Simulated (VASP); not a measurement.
# A VASP study of InP (rev-vdW-DF2): structure first, properties next, part 2 of 2

How well does rev-vdW-DF2 reproduce what experiment finds for InP? The cell is relaxed first, and properties follow on it. The start is a cell from a database of measured crystal structures.

VASP 6.6.1; rev-vdW-DF2; plane waves and PAW (In_d, P).

So far, gap on the k-mesh (eV): step 2 (relaxing cell and atoms (rev-vdW-DF2)) 0.406; step 3 (second relaxation) 0.406; step 6 (density of states (rev-vdW-DF2)) 0.408. The relaxed cell has a = 5.926 Å (conventional setting).

The database entry behind the starting cell differs from later determinations by our own check (0.1 to 0.3 % short, probably kX units), so it need not match the best structure at ambient conditions.

### 8. Optical spectrum (rev-vdW-DF2)

LOPTICS sums transitions from filled to empty bands. The mesh is finer than in the run before. NBANDS is raised for it.

INCAR reads:

```
SYSTEM = InP
PREC = Accurate
ENCUT = 400
EDIFF = 1E-06
NELM = 100
ISMEAR = 0
SIGMA = 0.05
LREAL = .FALSE.
ALGO = Normal
GGA = MK
AGGAC = 0
LUSE_VDW = .TRUE.
PARAM1 = 0.1234
PARAM2 = 0.711357
ZAB_VDW = -1.8867
LASPH = .TRUE.
NBANDS = 25
LORBIT = 11
LWAVE = .FALSE.
LCHARG = .FALSE.
KPAR = 2
LOPTICS = .TRUE.
NEDOS = 1500
CSHIFT = 0.1
```

POSCAR reads:

```
InP
1.0
    0.0000000000      2.9631184801      2.9631184801
    2.9631184801      0.0000000000      2.9631184801
    2.9631184801      2.9631184801      0.0000000000
In P
1 1
Direct
    0.0000000000      0.0000000000      0.0000000000
    0.2500000000      0.2500000000      0.2500000000
```

KPOINTS reads:

```
Automatic mesh
0
Gamma
10 10 10
0 0 0
```

PAW data sets: In_d and P (PBE family, release 64).

Launch:

```bash
$ mpirun -np 2 vasp_std
```

The job ended after 52 s (2 MPI ranks of AMD EPYC 7R43, shared host; peak memory 0.68 GiB; 1.7 min of CPU time).

With so small a gap the low-energy part of the spectrum hangs on the few k-points near the gap and is not converged. These are independent-particle spectra without excitons or local fields, and fine structure depends on the mesh and on CSHIFT.

Numbers from this step:

```
bands                : 25
irreducible k-points : 47
Fermi energy         : 4.951 eV
pressure             : 0.03984 GPa
```

The imaginary dielectric function, xx has structure finer than the step of the table below, so its rows give means over 2 eV, whole bins alone (the curve runs from 0 to 25.0 eV). Peaks (eV: height): 0.4: 16.9, 1.4: 6.67, 2.2: 12.0, 3.1: 11.8, 4.1: 26.0, 4.8: 17.0, 5.6: 10.8.

Table of imaginary dielectric function, xx by photon energy; means over each step:

```csv
photon energy (eV),"imaginary dielectric function, xx"
2,6.89
4,14.2
6,6.88
8,2.40
10,1.07
12,0.526
14,0.277
16,0.263
18,0.292
20,0.279
22,0.182
```

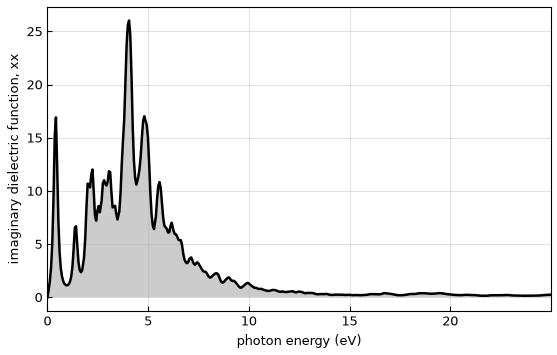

Imaginary dielectric function, xx against photon energy.

Real dielectric function, xx against photon energy:

```csv
photon energy (eV),"real dielectric function, xx"
0,21.0
2,16.0
4,7.39
6,-3.90
8,-2.78
10,-1.47
12,-0.520
14,-0.138
16,0.346
18,0.500
20,0.386
22,0.591
24,0.666
```

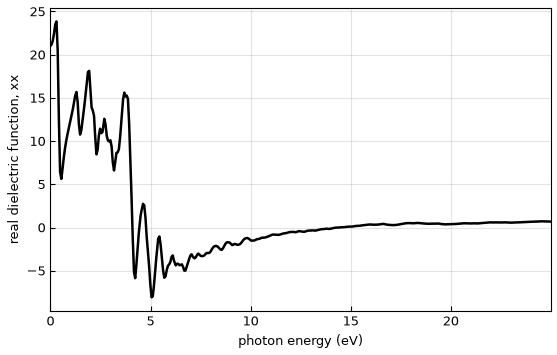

Real dielectric function, xx, plotted against photon energy.

The mean of ε2 over directions passes 5 % of its top at 0.12 eV, against a least direct gap of 0.41 eV on this mesh; what lies under the gap is the tail of the broadening by CSHIFT.

### 9. Vibrations at Γ (rev-vdW-DF2)

Zone-centre modes test whether the atoms sit at a minimum within this cell. IBRION = 6 takes the force constants from differences of forces between displaced cells, so the forces must be tight.

INCAR reads:

```
SYSTEM = InP
PREC = Accurate
ENCUT = 400
EDIFF = 1E-08
NELM = 100
ISMEAR = 0
SIGMA = 0.05
LREAL = .FALSE.
ALGO = Normal
GGA = MK
AGGAC = 0
LUSE_VDW = .TRUE.
PARAM1 = 0.1234
PARAM2 = 0.711357
ZAB_VDW = -1.8867
LASPH = .TRUE.
NBANDS = 15
LORBIT = 11
LWAVE = .FALSE.
LCHARG = .FALSE.
KPAR = 2
IBRION = 6
NFREE = 2
POTIM = 0.015
ISIF = 2
NSW = 1
```

POSCAR is that of step 8.

KPOINTS reads:

```
Automatic mesh
0
Gamma
7 7 7
0 0 0
```

Launch:

```bash
$ mpirun -np 2 vasp_std
```

It took 2.8 min on 2 MPI ranks; peak memory 0.65 GiB.

This step gave:

```yaml
bands: 15
irreducible_k_points: 20
pressure_of_the_cell: 0.02610 GPa
```

Transverse limit, no LO-TO splitting. The modes at Γ (shares of kinetic energy by element, %):

```csv
mode,frequency (cm⁻¹),symmetry,In %,P %
1,-0.1,acoustic,79,21
2,-0.1,acoustic,79,21
3,-0.1,acoustic,79,21
4,289.2,T2,21,79
5,289.2,T2,21,79
6,289.2,T2,21,79
```

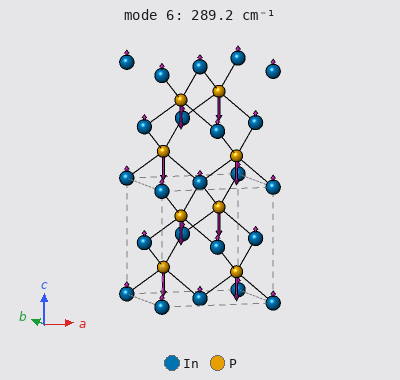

Displacement patterns of mode 6 at Γ; arrows are exaggerated. Bonds to atoms that aren't drawn are left out. 1×1×2 conventional cells are drawn. Some periodic images of atoms are drawn too.

The three acoustic modes lie within 0.1 cm⁻¹ of zero, and all others are real. By the characters of their eigenvectors the optical modes sort into (cm⁻¹) Raman active: T2 289; infrared active: T2 289.

### 10. Outcome

| Property | Result |
| --- | --- |
| relaxed volume | 26.02 Å³/atom |
| relaxed conventional cell a, b, c | 5.926, 5.926, 5.926 Å |
| space group after relaxing, within 0.02 Å | F-43m (No. 216) |
| band gap | 0.406 eV, direct |
| gap among the points of the DOS mesh alone, an upper bound | 0.408 eV |
| bulk modulus (Hill) | 62.1 GPa |
| shear modulus (Hill) | 30.4 GPa |
| Debye temperature from the elastic constants | 287 K |
| highest zone-centre mode | 289 cm⁻¹ |
| strongest peak of ε2, mean over directions | 4.05 eV |

In words: With rev-vdW-DF2, InP relaxes to 26.02 Å³/atom in space group F-43m (held by the symmetry of the run) and has a direct gap of 0.406 eV. Against the listed cell the volume lies +3.4 %. Band structure (rev-vdW-DF2): The path shows a direct gap of 0.41 eV (valence top at Γ, conduction bottom at Γ). Vibrations at Γ (rev-vdW-DF2): The highest mode in this list at Γ, 289.2 cm⁻¹, is mostly motion of P (79 % of the kinetic energy). Spin-orbit coupling is left out, and with elements this heavy it would split and shift bands near the edges, and it can change the kind of a small gap. Modes at Γ alone can't show that the crystal is stable at other wave vectors, and the LO-TO splitting is not included. No search among competing phases was made, and a listed structure need not be the one stable at ambient conditions. All values are for a static lattice at zero temperature.

Computed beside measured:

| quantity | measured | rev-vdW-DF2 |
| --- | --- | --- |
| Raman mode, TO (cm⁻¹) | 306.9 | 289 (-5.8 %) |

Measured values from pmc:9331096 (2022).

Verdict: The Raman mode is off by -5.8 %: fair agreement. The grades are ours: good and fair within 3 and 7 % for the Raman mode. For Raman mode the calculation has a static lattice, without zero-point motion or thermal expansion.

[Lines on the potential files, build, host, timing and source positions are cut from VASP's logs without a mark.]

[Logs are printed without paths, hosts, clocks, repeated set-up lines and the standing remarks that a program may print on its own settings, such as how far it seeks lower states.]

[Hosts, paths, dates, database ids (printed as entryN), source tags and the programs' standing remarks are cut or masked in the printed files.]

[A measured line is paired with the nearest computed mode of its activity, which favours agreement.]

[In band tables of VASP the shares of atoms and orbitals are scaled to a sum of 1 inside the atoms' spheres.]
